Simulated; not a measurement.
# CdS (F-43m): Cd_S, q = +2

How does the lattice of CdS (F-43m) respond to Cd_S at charge +2, and which states lie at the filling edge? The model is a cell of 54 host atoms with 1 S taken out and 1 Cd put in.

Main program and level: unnamed code; plane-wave PAW DFT, r2SCAN; relaxation and single points of a defect supercell at fixed charge in a uniform background.

## Step 1: Starting point

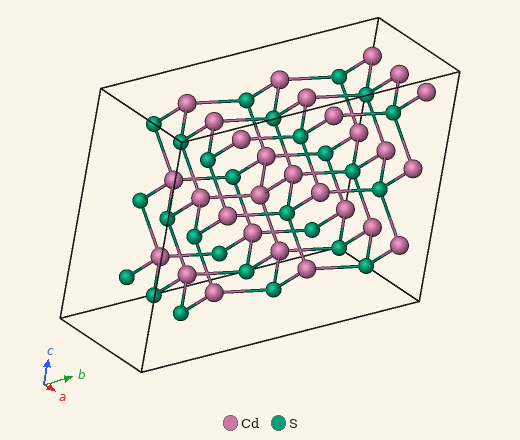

Start, viewed slightly off an axis; cadmium pink, sulfur teal.

The cell holds 54 atoms: 28 Cd and 26 S. Cell: a = 12.471 Å, b = 12.471 Å, c = 12.471 Å, α = 60.0°, β = 60.0°, γ = 60.0°. It derives from CdS (space group F-43m). Nearest the centre at fractional (0.250, 0.583, 0.583): Cd10 at 0.00 Å, Cd35 at 2.55 Å, Cd17 at 2.55 Å, Cd29 at 2.55 Å, Cd33 at 2.55 Å, S12 at 4.16 Å, S16 at 4.16 Å, S26 at 4.16 Å. The cell carries charge +2.

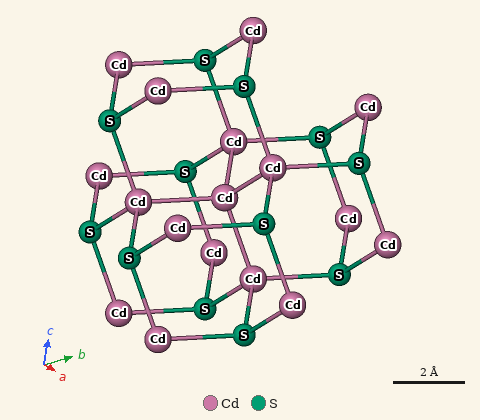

The atoms within 5 Å of the centre.

The host's dielectric constants go in as inputs: 6.49 for the electrons alone, 10.34 with the ions, computed on the host (DFPT, PBEsol, on the r2SCAN cell), and a cell off the functional's own equilibrium shifts the ionic part.

The cell's shortest repeat is 12.5 Å.

## Step 2: Relaxation, r2SCAN

Random displacements of about 0.05 Å break the site symmetry at the start, so that the relaxation can reach a distorted minimum if there is one. Forces are taken at one point at (¼, ¼, ¼). The cell holds 2 electrons fewer than the neutral one, with a uniform background that keeps it neutral on the whole.

qp2.relax/input.yaml reads:

```yaml
crystal:
  lattice:
    - [0.0, 8.81802968, 8.81802968]
    - [8.81802968, 0.0, 8.81802968]
    - [8.81802968, 8.81802968, 0.0]
  atoms:
    - { symbol: Cd, position: [0.0, 0.0, 0.0] }
    - { symbol: S, position: [0.25, 0.25, 0.25] }
    - { symbol: Cd, position: [0.0, 0.0, 0.33333333] }
    - { symbol: S, position: [0.25, 0.25, 0.58333333] }
    - { symbol: Cd, position: [0.0, 0.0, 0.66666667] }
    - { symbol: S, position: [0.25, 0.25, 0.91666667] }
    - { symbol: Cd, position: [0.0, 0.33333333, 0.0] }
    - { symbol: S, position: [0.25, 0.58333333, 0.25] }
    - { symbol: Cd, position: [0.0, 0.33333333, 0.33333333] }
    - { symbol: Cd, position: [0.25, 0.58333333, 0.58333333] }
    - { symbol: Cd, position: [0.0, 0.33333333, 0.66666667] }
    - { symbol: S, position: [0.25, 0.58333333, 0.91666667] }
    - { symbol: Cd, position: [0.0, 0.66666667, 0.0] }
    - { symbol: S, position: [0.25, 0.91666667, 0.25] }
    - { symbol: Cd, position: [0.0, 0.66666667, 0.33333333] }
    - { symbol: S, position: [0.25, 0.91666667, 0.58333333] }
    - { symbol: Cd, position: [0.0, 0.66666667, 0.66666667] }
    - { symbol: S, position: [0.25, 0.91666667, 0.91666667] }
    - { symbol: Cd, position: [0.33333333, 0.0, 0.0] }
    - { symbol: S, position: [0.58333333, 0.25, 0.25] }
    - { symbol: Cd, position: [0.33333333, 0.0, 0.33333333] }
    - { symbol: S, position: [0.58333333, 0.25, 0.58333333] }
    - { symbol: Cd, position: [0.33333333, 0.0, 0.66666667] }
    - { symbol: S, position: [0.58333333, 0.25, 0.91666667] }
    - { symbol: Cd, position: [0.33333333, 0.33333333, 0.0] }
    - { symbol: S, position: [0.58333333, 0.58333333, 0.25] }
    - { symbol: Cd, position: [0.33333333, 0.33333333, 0.33333333] }
    - { symbol: S, position: [0.58333333, 0.58333333, 0.58333333] }
    - { symbol: Cd, position: [0.33333333, 0.33333333, 0.66666667] }
    - { symbol: S, position: [0.58333333, 0.58333333, 0.91666667] }
    - { symbol: Cd, position: [0.33333333, 0.66666667, 0.0] }
    - { symbol: S, position: [0.58333333, 0.91666667, 0.25] }
    - { symbol: Cd, position: [0.33333333, 0.66666667, 0.33333333] }
    - { symbol: S, position: [0.58333333, 0.91666667, 0.58333333] }
    - { symbol: Cd, position: [0.33333333, 0.66666667, 0.66666667] }
    - { symbol: S, position: [0.58333333, 0.91666667, 0.91666667] }
    - { symbol: Cd, position: [0.66666667, 0.0, 0.0] }
    - { symbol: S, position: [0.91666667, 0.25, 0.25] }
    - { symbol: Cd, position: [0.66666667, 0.0, 0.33333333] }
    - { symbol: S, position: [0.91666667, 0.25, 0.58333333] }
    - { symbol: Cd, position: [0.66666667, 0.0, 0.66666667] }
    - { symbol: S, position: [0.91666667, 0.25, 0.91666667] }
    - { symbol: Cd, position: [0.66666667, 0.33333333, 0.0] }
    - { symbol: S, position: [0.91666667, 0.58333333, 0.25] }
    - { symbol: Cd, position: [0.66666667, 0.33333333, 0.33333333] }
    - { symbol: S, position: [0.91666667, 0.58333333, 0.58333333] }
    - { symbol: Cd, position: [0.66666667, 0.33333333, 0.66666667] }
    - { symbol: S, position: [0.91666667, 0.58333333, 0.91666667] }
    - { symbol: Cd, position: [0.66666667, 0.66666667, 0.0] }
    - { symbol: S, position: [0.91666667, 0.91666667, 0.25] }
    - { symbol: Cd, position: [0.66666667, 0.66666667, 0.33333333] }
    - { symbol: S, position: [0.91666667, 0.91666667, 0.58333333] }
    - { symbol: Cd, position: [0.66666667, 0.66666667, 0.66666667] }
    - { symbol: S, position: [0.91666667, 0.91666667, 0.91666667] }
  host:
    repeats: [3, 3, 3]
    atoms:
      - { symbol: Cd, position: [0.0, 0.0, 0.0] }
      - { symbol: S, position: [0.75, 0.75, 0.75] }
total_charge: 2
basis:
  ecutwfc: 500
  xc_grid: 2
hamiltonian:
  xc: r2scan
  pseudopotentials: { kind: paw, paw: { folder: soft_1 } }
kpoints:
  mp_grid: { grid: [1, 1, 1], shift: [0.25, 0.25, 0.25] }
scf:
  occupations: { method: fixed }
  max_iter: 60
output:
  forces: true
  charged_corrections:
    epsilon: 6.49
    static_epsilon: 10.34
    defect_position: [0.25, 0.583333, 0.583333]
relax:
  f_tol: 0.02
  max_steps: 80
  random_displacement: { amplitude: 0.05, seed: 1307 }
checkpoint:
  write: "../qp2.relax.run"
  compress: false
  write_wavefunctions: true
  write_every: 100000
```

Command:

```
$ dft run input.yaml --threads 32 --pin off --max-ram 56524MiB --backend cuda --events-out ev --progress --plain --runs-dir out --max-vram 78GiB
```

Output:

```text
Engine: dft, aarch64-unknown-linux-gnu
[...]
Pseudopotential: Cd, paw, valence charge 20, recommended cutoff 500 eV (meta_gga), soft_1/Cd.paw
Pseudopotential: S, paw, valence charge 6, recommended cutoff 500 eV (meta_gga), soft_1/S.paw
Functional definition: r2SCAN
[...]
Crystal: 54 atoms, lattice volume = 1371.338 Å³
Basis set: ecut = 500 eV, 34717 PW (Γ), exchange–correlation on 192×192×192 points (8 copies of the dense FFT grid, shifted against one another)
Bands: 429, of which v1, the nominal top of the filled ones, is band 357 counted from 1 (356 counted from 0)
[...]
k-points: 1
[...]
Functional: x = r2scan, c = r2scan; τ floored in thin density (d = 2e-4 eV/Å³)
[...]
SCF 1 converged in 8 iterations: F = -255114.176047 eV  dr2 = 1.35e-6
[...]
relax step   1: F+E_penalty+E_count = -255114.17604714 eV  Δ(F+E_penalty+E_count) = +0.000e0 eV  max|allowed force component| = 1.840e0 eV/Å  Δτ_max = 0.0000 Å  (8 SCF iters, dr2 threshold 1.00e-5 eV, [...]
[...]
SCF iter   2: F=—  HF=-255115.774592 eV  |F-HF|=—  |Δ(HF+E_count)|=    3.42e0  Δρ=2.62e-3  dr2=4.37e-2  dr2_τ=1.62e-2  ethr=1.34e-4  ⟨swp⟩=5.0  Hψ=941  notcnv=0  defer=70
[...]
SCF iter   6: F=-255115.798972 eV  HF=-255115.798974 eV  |F-HF|=1.93e-6  |Δ(HF+E_count)|=   2.06e-5  Δρ=3.79e-5  dr2=2.26e-5  dr2_τ=5.63e-7  ethr=1.40e-8  ⟨swp⟩=3.0  Hψ=1692  notcnv=0
[...]
relax step   7: F+E_penalty+E_count = -255116.37033634 eV  Δ(F+E_penalty+E_count) = -4.600e-4 eV  max|allowed force component| = 1.735e-2 eV/Å  Δτ_max = 0.0087 Å  (6 SCF iters, accepted)
[...]
SCF 8 converged in 2 iterations: F = -255116.370336 eV  dr2 = 1.72e-8
[...]
SCF converged after 2 iterations
[...]
--- Relaxed structure (7 steps of the walk, 7 accepted, 0 SCFs on fresh bases) ---
[...]
```

The job ended after 7.5 s (1 × NVIDIA GB200 with 32 threads of Arm Neoverse V2, shared host; peak memory 2.1 GiB).

Relaxation path:

```csv
step,energy less that of the first step (eV),largest force component (eV/Å)
1,0.0000,1.8395
2,-1.6229,0.6856
3,-2.1337,0.1995
4,-2.1912,0.0446
5,-2.1928,0.0274
6,-2.1938,0.0272
7,-2.1943,0.0173
```

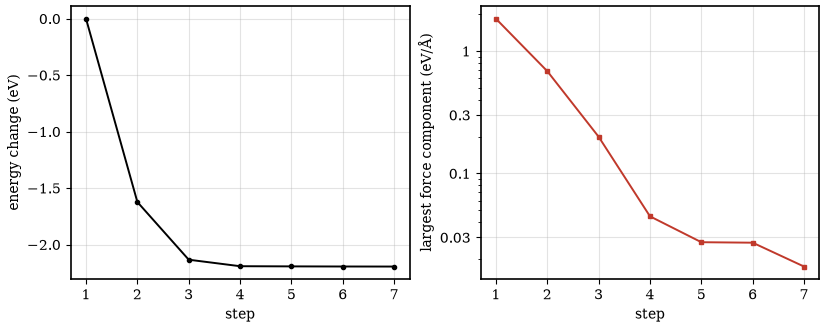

Energy and largest force along the relaxation.

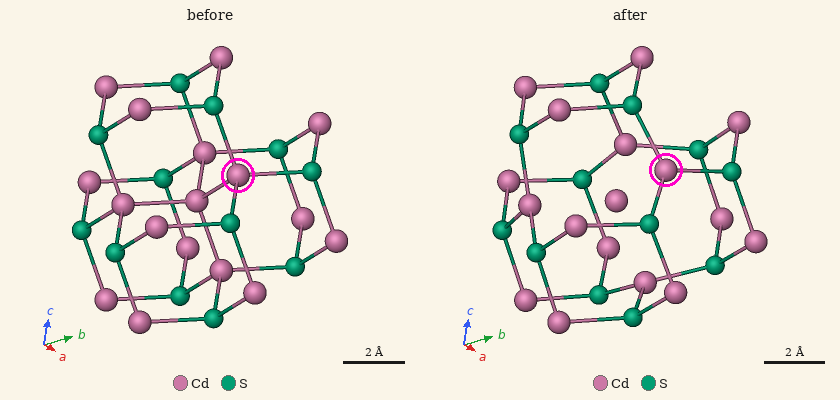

Before and after: the atoms that start within 5 Å of the centre. Cd35, which moves most, is ringed if it is among them.

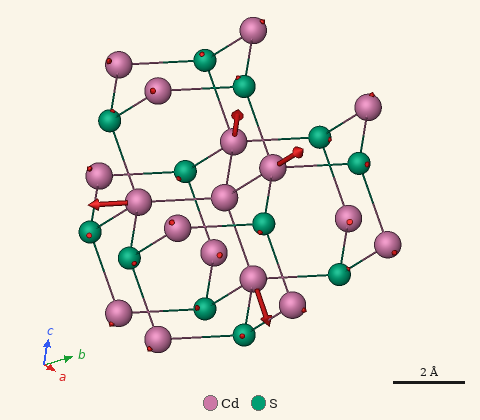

Displacements in the relaxation from the typed sites near the centre, exaggerated, the mean shift taken out; the longest in the cell stands for 0.52 Å.

The atoms that moved most (Å, from the sites as typed, ahead of the random displacement, the mean shift of all atoms taken out):

```csv
atom,dx,dy,dz,length
Cd35,0.299,0.299,0.299,0.518
Cd17,0.265,-0.276,-0.276,0.472
Cd33,-0.276,-0.276,0.265,0.471
Cd29,-0.274,0.264,-0.274,0.469
Cd7,-0.011,-0.011,-0.057,0.059
Cd11,0.004,0.003,-0.059,0.059
Cd45,-0.057,-0.009,-0.013,0.059
Cd3,-0.010,-0.056,-0.013,0.059
```

The largest force component ends at 0.0173 eV/Å, within the tolerance of 0.02 eV/Å. The energy fell by 2.19 eV, counted from the randomly displaced start.

Neighbours of Cd10 at the end:

```csv
atom,distance (Å)
Cd29,3.012
Cd33,3.014
Cd17,3.016
Cd35,3.071
S22,4.170
S4,4.171
S6,4.171
S8,4.171
S26,4.172
S46,4.172
S52,4.172
S48,4.172
S14,4.173
S28,4.185
S12,4.186
S16,4.186
```

## Step 3: Single point on the relaxed structure

Defect states can disperse in a cell of this size, so the energy is taken again at a 2×2×2 shifted mesh, on the relaxed structure. This run also reports how far each state near the gap is spread.

The sampling is now a 2×2×2 shifted mesh.

qp2.point/input.yaml reads:

```yaml
crystal:
  checkpoint: "../qp2.relax.run"
  host: checkpoint
total_charge: 2
basis:
  ecutwfc: 500
  xc_grid: 2
hamiltonian:
  xc: r2scan
  pseudopotentials: { kind: paw, paw: { folder: soft_1 } }
kpoints:
  mp_grid: { grid: [2, 2, 2], shift: [0.5, 0.5, 0.5] }
scf:
  occupations: { method: fermi_dirac, width: 0.01 }
  max_iter: 60
output:
  forces: true
  eigenvalues: true
  charged_corrections:
    epsilon: 6.49
    static_epsilon: 10.34
    defect_position: [0.25, 0.583333, 0.583333]
  eigenstates: { localisation: true }
  populations: true
checkpoint:
  read: "../qp2.relax.run"
  write: "../qp2.point.run"
  compress: false
  write_wavefunctions: false
  write_every: 100000
```

Output:

```text
crystal.checkpoint: the structure is that of <dir>, a `relax` run, at its step 7: its result, under r2scan at a charge of 2 e; 54 atoms read, 0 with a starting moment; crystal.structure_sha256 for thi [...]
[...]
Crystal: 54 atoms, lattice volume = 1371.338 Å³
Basis set: ecut = 500 eV, 34717 PW (Γ), exchange–correlation on 192×192×192 points (8 copies of the dense FFT grid, shifted against one another)
Bands: 429, of which v1, the nominal top of the filled ones, is band 357 counted from 1 (356 counted from 0)
[...]
SCF iter   2: F=—  HF=-255117.736991 eV  |F-HF|=—  |Δ(HF+E_count)|=   1.55e-2  Δρ=7.60e-4  dr2=1.00e-2  dr2_τ=2.26e-4  ethr=6.43e-6  ⟨swp⟩=2.0  Hψ=2119  notcnv=0  defer=269
[...]
SCF iter   6: F=—  HF=-255117.756066 eV  |F-HF|=—  |Δ(HF+E_count)|=   7.21e-7  Δρ=7.77e-6  dr2=7.37e-7  dr2_τ=4.86e-8  ethr=5.72e-10  ⟨swp⟩=2.0  Hψ=2871  notcnv=0  defer=269
SCF iter   7: F=-255117.756066 eV  HF=-255117.756066 eV  |F-HF|=8.61e-9  |Δ(HF+E_count)|=   1.21e-7  Δρ=1.57e-6  dr2=5.65e-8  dr2_τ=2.05e-9  ethr=1.40e-11  ⟨swp⟩=14.5  Hψ=11604  notcnv=0
SCF 1 converged in 7 iterations: F = -255117.756066 eV  dr2 = 5.65e-8
[...]
SCF converged after 7 iterations
[...]
--- Löwdin populations: 54 sites ---
[...]
spilling = 0.006912 (of n_electrons = 714.000000)
[...]
```

The job ended after 4.9 s (1 × NVIDIA GB200 with 32 threads; peak memory 3 GiB; 44 s of CPU time).

In the SCF lines HF is the Harris–Foulkes energy and dr2 the Hartree energy of the density residual, in eV; the loop may stop once dr2 is under the threshold and the program's other checks hold. Hψ counts applications of the Hamiltonian.

Under r2SCAN at a 2×2×2 shifted mesh the largest force component on this structure is 0.07 eV/Å.

States next to the filling edge at the first k-point, on the run's own zero (eigenstates.tsv). The participation number counts the atoms that a state is spread over, of 54; bands count from 0.

```csv
spin,band,energy (eV),occupation,participation,largest share on,share
both,351,5.908,2.00,30.3,S42,0.06
both,352,6.027,2.00,38.5,S38,0.05
both,353,6.061,2.00,35.9,S32,0.05
both,354,6.064,2.00,35.8,S24,0.04
both,355,6.401,2.00,31.2,S24,0.05
both,356,6.402,2.00,31.1,S32,0.05
both,357,8.455,0.00,38.3,Cd10,0.08
both,358,8.916,0.00,12.2,Cd10,0.21
both,359,8.984,0.00,6.9,Cd10,0.30
both,360,8.986,0.00,6.9,Cd10,0.30
both,361,9.805,0.00,47.7,Cd35,0.04
```

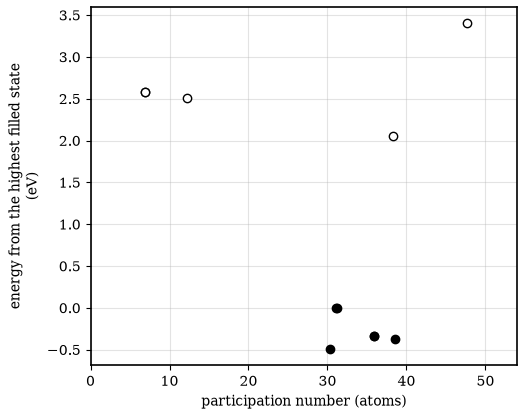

States next to the filling edge at the first k-point: energy against spread. Filled marks are occupied, open marks empty.

Under r2SCAN at the first k-point of a 2×2×2 shifted mesh, the highest filled state is spread over 31 of 54 atoms, and the lowest empty one, 2.05 eV above it, is spread over 38 of 54 atoms.

From the caveats of place-levels on the r2SCAN run of this state at a 2×2×2 shifted mesh, each cut to its opening words:

- charge +2: it parts from the run at its places by a charge that spreads by about 2.2 Å along one vector (1.8 Å or more is wide), by its potential at epsilon 6.49, taken [...]
- charge +2: its alignment with the host at atomic sites is doubtful: the mean over the far sites moves by -0.1220 eV from their farther parts to their nearer, more than [...]

## Step 4: Outcome

| Property | Result |
| --- | --- |
| charge | +2 |
| total moment | none, the run has no spin polarisation |
| energy gained in the first finished relaxation of this state as set up | 2.19 eV, from the randomly displaced start |
| largest displacement from the ideal sites | 0.52 Å |
| neighbours of Cd10 | Cd 3.01, Cd 3.01, Cd 3.02, Cd 3.07, S 4.17, S 4.17, S 4.17, S 4.17, S 4.17, S 4.17, S 4.17, S 4.17, S 4.17, S 4.19 Å |
| move of Cd10 off its site | 0.01 Å |
| highest filled state at the first k-point | spread over 31 of 54 atoms |
| lowest empty state at the first k-point | 2.05 eV above it, spread over 38 of 54 atoms |

In words: At charge +2 the cell relaxes by 2.19 eV from its start (a figure that depends in part on that start) in its first finished relaxation; after the last one (r2SCAN) atoms stand up to 0.52 Å from the ideal sites; at the first k-point the highest filled state is spread over 31 of 54 atoms and the lowest empty one lies 2.05 eV above it. place-levels (r2SCAN) holds charge +2 at 0 μB, and puts (+2/+1) at 1.49 eV above the valence top, with a gap of 1.54 eV. The energy fell by 2.194 eV from the randomly displaced start; against the sites as typed, Cd35 ends farthest off, by 0.52 Å, once the mean shift is taken out. Against a neutral run at the same places, place-levels reads the difference in charge as wide (2.21 Å where it is widest against the cell, wide from 1.76 Å); the carrier so read can be that of either run. What this leaves open: r2SCAN makes the gap too small and tends to spread out bound carriers; spin–orbit coupling, which can matter with heavy atoms, is left out.

[Logs are printed without paths, hosts, clocks, repeated set-up lines and the standing remarks that a program may print on its own settings, such as how far it seeks lower states.]

[Hosts, paths, dates, database ids (printed as entryN), source tags and the programs' standing remarks are cut or masked in the printed files.]

[A defect's name tells the site on which it was built; relaxed atoms can leave that site.]

[For some hosts the program warned that the k-mesh of the response run may be too coarse for force constants and the static dielectric constant; such warnings are not shown here.]
